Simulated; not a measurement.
Run report: AlInSb₂, single-point calculation

AlInSb₂ (C2, 4 atoms in the cell), computed with DFT PBEsol, scalar-relativistic, plane waves, PAW, no spin polarisation.

The structure derives from a Materials Project entry. It belongs to a series of runs on one base structure; here: atom 1 (Al) moved +0.083 A along Cartesian [1 -1 0]. Figures and captions count atoms from 1; the log counts them from 0 in places.

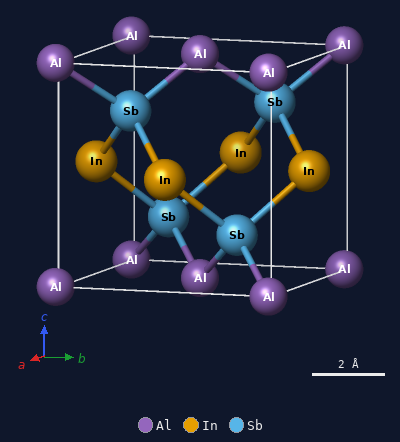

The structure (ball-and-stick view of the cell 2 times as large as that of the calculation, set on its symmetry axes, seen slightly off an axis).

The input
```yaml
crystal:
  lattice:
    - [4.4775490543, 0.0, 0.0]
    - [0.0, 4.4775490543, 0.0]
    - [0.0, 0.0, 6.3307047615]
  atoms:
    - { symbol: Al, position: [0.0131549636, -0.0131549636, 0.0] }
    - { symbol: In, position: [0.5, 0.5, 0.5] }
    - { symbol: Sb, position: [0.0, 0.5, 0.233493342] }
    - { symbol: Sb, position: [0.5, 0.0, 0.766506658] }
basis:
  ecutwfc: 420
kpoints:
  mp_grid: { grid: [8, 8, 6] }
hamiltonian:
  xc: pbesol
scf:
  occupations: { method: gaussian, width: 0.05 }
output:
  forces: true
  stress: true
  eigenvalues: true
  write_density: true
  write_potential: true
  elf: true
  volumetric_format: npy
```

Run on 1 thread of Intel Xeon @ 2.50GHz (Skylake/Cascade Lake), 192 GiB of memory available, shared host.

Launch command:
```bash
dft run input.yaml --threads 1 --pin off --max-ram 2560MiB --backend cpu --events-out ev --progress --plain --runs-dir out
```

What the program printed
```
Engine: dft, x86_64-unknown-linux-gnu
Pseudopotentials: kind: paw
Pseudopotential: Al, paw, valence charge 3, recommended cutoff 420 eV (normal), Al.paw
Pseudopotential: In, paw, valence charge 13, recommended cutoff 420 eV (normal), In.paw
Pseudopotential: Sb, paw, valence charge 15, recommended cutoff 420 eV (normal), Sb.paw
Functional definition: PBEsol
  exchange = pbesol_x
  correlation = pbesol_c
Crystal: 4 atoms, lattice volume = 126.921 Å³
Basis set: ecut = 420 eV, 2477 PW (Γ), exchange–correlation on 60×60×90 points (8 copies of the dense FFT grid, shifted against one another)
Bands: 28, of which v1, the nominal top of the filled ones, is band 23 counted from 1 (22 counted from 0)
Symmetry: 2 space group operations
Space group: C2 (ITA 5), of the structure as read, at distance tolerance 5.0e-5 Å
k-points: 114 of 384 (time reversal used)
Non-local potential: Al, projectors of the file, l = 0: 2, l = 1: 2, l = 2: 1
Non-local potential: In, projectors of the file, l = 0: 2, l = 1: 2, l = 2: 2, l = 3: 2
Non-local potential: Sb, projectors of the file, l = 0: 2, l = 1: 2, l = 2: 2, l = 3: 2
PAW form: soft (Blöchl's): semilocal exchange-correlation on the pseudo side does not see the compensation charge
PAW frozen core: Al, regenerated for the run's functional, and the local potential with it (the file was generated under x = pbe(κ = 0.804, μ = 0.2195149727645171), c = pbe(β = 0.06672455060314922))
PAW frozen core: In, regenerated for the run's functional, and the local potential with it (the file was generated under x = pbe(κ = 0.804, μ = 0.2195149727645171), c = pbe(β = 0.06672455060314922))
PAW frozen core: Sb, regenerated for the run's functional, and the local potential with it (the file was generated under x = pbe(κ = 0.804, μ = 0.2195149727645171), c = pbe(β = 0.06672455060314922))
PAW one-centre angular grid: Al, 110 points (default); XC on 64 Gauss nodes
PAW one-centre angular grid: In, 590 points (default); XC on 64 Gauss nodes
PAW one-centre angular grid: Sb, 590 points (default); XC on 64 Gauss nodes
Initial density: superposition of atomic densities (neutral atoms: chi_scale 0, normalization atom), corrected by the library's trained network
Initial wavefunctions: pseudopotential atomic-orbital guess
Functional: x = pbesol(κ = 0.804, μ = 0.12345679012345678), c = pbesol(β = 0.046)
SCF iter   1: F=—  HF=-18866.475063 eV  |F-HF|=—  |Δ(HF+E_count)|=         —  Δρ=3.15e-3  dr2=2.03e-2  ethr=1.77e-3  ⟨swp⟩=7.3  Hψ=15343  notcnv=0
preconditioner: auto → Resta (q_TF=auto, 2.304 Å⁻¹)  ε∞=3.2  [insulator: Δε(μ)=0.463 eV  Ē_g=11.297 eV  σ=0.050 eV  W_gap=1.00  n_scr=28 (ndim 8)  ℏωp=16.8 eV  f_vac=0.056  D(μ)=0.00/eV (n_scr^D=0)  ε∞_Penn≈3.2]
SCF iter   2: F=—  HF=-18866.467396 eV  |F-HF|=—  |Δ(HF+E_count)|=   7.67e-3  Δρ=1.86e-3  dr2=6.43e-3  ethr=4.41e-5  ⟨swp⟩=2.1  Hψ=4994  notcnv=0  defer=1
SCF iter   3: F=—  HF=-18866.466712 eV  |F-HF|=—  |Δ(HF+E_count)|=   6.84e-4  Δρ=7.75e-4  dr2=6.30e-4  ethr=1.40e-5  ⟨swp⟩=2.0  Hψ=5705  notcnv=0  defer=1
SCF iter   4: F=—  HF=-18866.466470 eV  |F-HF|=—  |Δ(HF+E_count)|=   2.42e-4  Δρ=2.31e-4  dr2=1.07e-4  ethr=1.37e-6  ⟨swp⟩=2.0  Hψ=5701  notcnv=0  defer=1
SCF iter   5: F=—  HF=-18866.466541 eV  |F-HF|=—  |Δ(HF+E_count)|=   7.09e-5  Δρ=9.31e-5  dr2=1.01e-5  ethr=2.32e-7  ⟨swp⟩=2.0  Hψ=5701  notcnv=0  defer=1
SCF iter   6: F=—  HF=-18866.466561 eV  |F-HF|=—  |Δ(HF+E_count)|=   2.06e-5  Δρ=2.16e-5  dr2=8.53e-7  ethr=2.19e-8  ⟨swp⟩=2.0  Hψ=5703  notcnv=0  defer=3
SCF iter   7: F=-18866.466562 eV  HF=-18866.466562 eV  |F-HF|=5.63e-8  |Δ(HF+E_count)|=   2.88e-7  Δρ=4.29e-6  dr2=2.80e-8  ethr=2.17e-10  ⟨swp⟩=12.2  Hψ=25265  notcnv=0
SCF 1 converged in 7 iterations: F = -18866.466562 eV  dr2 = 2.80e-8
  greatest PAW one-centre occupation: 0.996 electrons in one spin orbital (limit 2), on the Sb atom at site 2 (counted from 0), in its partial waves of l = 2
```

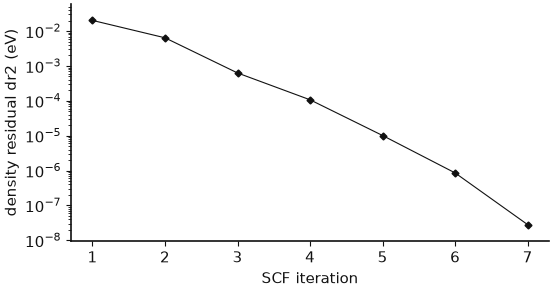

Convergence of the self-consistent field: density residual dr2 against the SCF iteration. The residual falls at every step.

```
SCF converged after 7 iterations
Free energy (F): -18866.466562 eV
Harris-Foulkes:  -18866.466562 eV  (|F-HF|=5.63e-8)
Internal energy: -18866.466562 eV  (E = F + TS)
E sigma→0 (E₀):  -18866.466562 eV
Fermi energy:    6.904047 eV
--- Per-component energies (eV) ---
  E_band       = -476.526811
  E_kinetic    = 681.223961
  E_local      = -5281.878487  (includes V_loc(G=0)·N_el)
  E_nonlocal   = 1109.033144
  E_hartree    = 2318.168043
  E_xc         = -526.617998
  E_vxc        = -320.867580  (∫ρ·V_xc dr)
  E_paw        = -13541.166015  (= ΣΔE_a)
  E_vpaw       = -1300.373943  (= ΣTr[D̂ρ^β])
  E_aug_tail   = 0.000019  (compensation charges beyond the density's cutoff)
  E_ewald      = -3626.147985
  E_core_change = 0.918756  (= ΣΔE_core)
  E_smearing   = -0.000000  (= −TS)
  E_closure    = -0.000000  (closes the sum)
  Σ components = -18866.466562   (vs F -18866.466562, Δ=0.00e0)
--- Forces (eV/Å), atoms counted from 1 ---
  atom   1  Al    -0.41002756     0.41002756     0.00000000
  atom   2  In    -0.03246332     0.03246332     0.00000000
  atom   3  Sb     0.03880380    -0.40368816     0.02073811
  atom   4  Sb     0.40368816    -0.03880380    -0.02073811
  max |Σ_I F_I| component: 1.08e-6 eV/Å
--- Stress (GPa, compression-positive) ---
        0.057565       0.046010      -0.513024
        0.046010       0.057565      -0.513024
       -0.513024      -0.513024       0.085341
  P = ⅓ Tr σ = 0.0668 GPa (0.668 kbar)
--- Band table (eV; the first three rows and the last of 114) ---
  k-point 0: bands = ["-21.7138", "-21.7134", "-21.7117", "-21.7101", "-21.6942", "-21.6942", "-21.6865", "-21.6855", "-21.6853", "-21.6831", "-7.8146", "-7.7475", "-7.7474", "-7.6940", "-7.6835", "-4.0769", "-2.1289", "0.9219", "4.3587", "4.3591", "6.4166", "6.6489", "6.6744", "7.1337", "7.9256", "7.9754", "9.6303", "9.6559"]
  k-point 1: bands = ["-21.7137", "-21.7133", "-21.7116", "-21.7102", "-21.6943", "-21.6942", "-21.6865", "-21.6855", "-21.6853", "-21.6832", "-7.8150", "-7.7477", "-7.7475", "-7.6937", "-7.6835", "-3.9929", "-2.3644", "1.2669", "4.4463", "4.4497", "5.5259", "6.3720", "6.3769", "7.6647", "8.0260", "8.4509", "9.4278", "10.0454"]
  k-point 2: bands = ["-21.7135", "-21.7133", "-21.7114", "-21.7106", "-21.6944", "-21.6942", "-21.6864", "-21.6856", "-21.6850", "-21.6836", "-7.8159", "-7.7479", "-7.7478", "-7.6930", "-7.6835", "-3.7460", "-2.8554", "2.0746", "4.3393", "4.7046", "4.7197", "5.8292", "5.8333", "7.8313", "8.3969", "9.0766", "9.3336", "10.9347"]
  k-point 113: bands = ["-21.7146", "-21.7130", "-21.7084", "-21.7075", "-21.6958", "-21.6932", "-21.6857", "-21.6857", "-21.6834", "-21.6833", "-7.7984", "-7.7982", "-7.7197", "-7.7038", "-7.6818", "-2.1037", "-2.1000", "1.0550", "1.1597", "3.5580", "3.7738", "3.9072", "3.9158", "10.3607", "10.5522", "10.5607", "10.7171", "10.9468"]
```

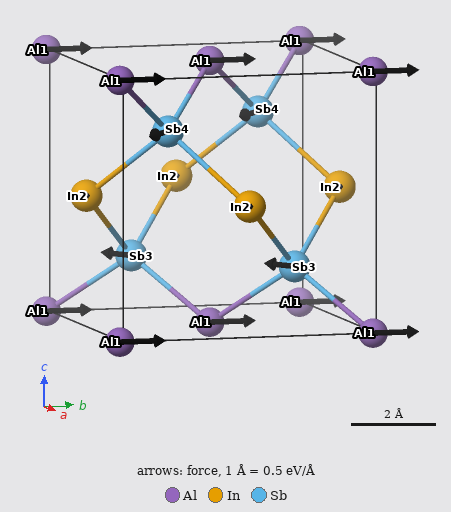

Forces on the atoms as black arrows (ball-and-stick view of the cell 2 times as large as that of the calculation, set on its symmetry axes, seen slightly off an axis; atoms are numbered from 1 in the order of the input). The largest act on Al1 (0.58 eV/Å); Sb3, Sb4 (0.41 eV/Å). The geometry is not a stationary point of this energy.

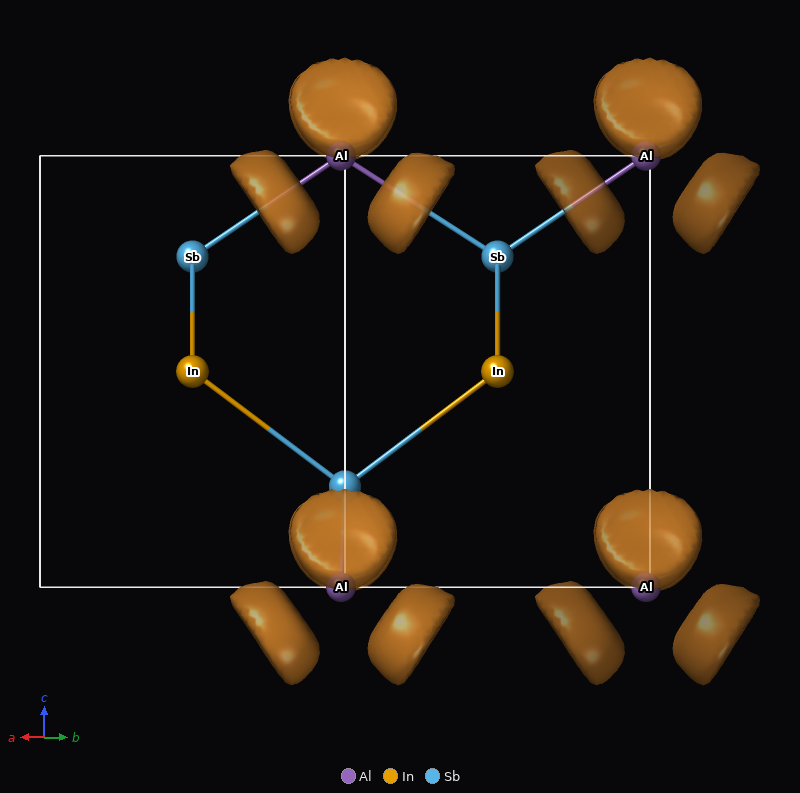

Isosurface of the ELF at 0.7 (orange), seen along [110]. Core shells and regions of very low density are left out. Sticks mark near contacts. The outline is the cell set on symmetry axes. Along the contacts the grid gives the following. Al–Sb (2.63 Å): the ELF peaks at about 0.90 between the atoms, which marks a covalent bond. In–Sb (2.80 Å): the ELF peaks at about 0.65 between the atoms. Core electrons are frozen (PAW), so the fields are smoothed inside the atomic spheres.

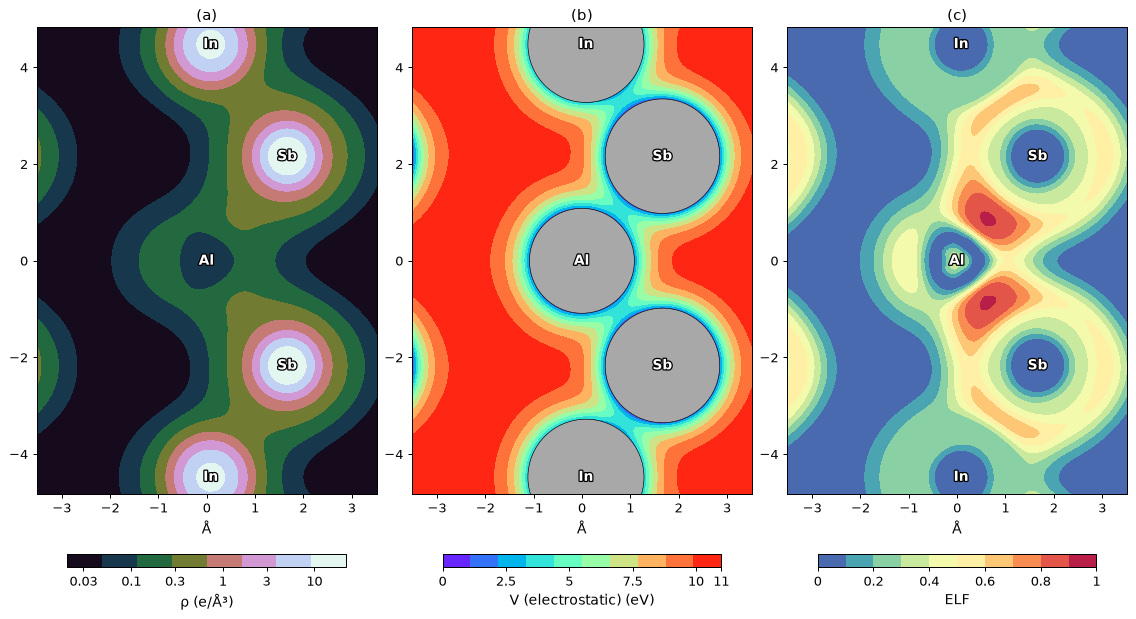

(a) valence charge density (pseudo); (b) electrostatic potential energy of an electron; (c) electron localisation function on the (101̄) plane of the conventional cell. Grey discs, where drawn, cover atomic cores. Atoms in the plane: Al, In and Sb. In–Sb (2.80 Å): ρ is about 0.36 e/Å³ halfway; the ELF peaks at about 0.65 between the atoms. Al–Sb (2.73 Å): ρ at the midpoint is about 0.37 e/Å³; the ELF peaks at about 0.90 between the atoms (localised, shared-pair bonding). Away from the nuclei the density in this plane falls to 0.01 e/Å³ at its lowest. Outside the cores the potential energy rises away from the atoms and is highest about 2.8 Å from the nearest atoms; outside the discs it spans about 10 eV, and its zero is arbitrary.

Summary

```tsv
quantity	value
outcome	converged
space group (tolerance 0.01 Å)	C2 (5)
electrons treated	46
free energy	−18866.4666 eV
Fermi energy	6.904 eV
gap on the k-point mesh	0.46 eV
pressure	0.07 GPa
largest force (length of the vector)	0.580 eV/Å
wall time	67 s
peak memory	0.62 GiB
```
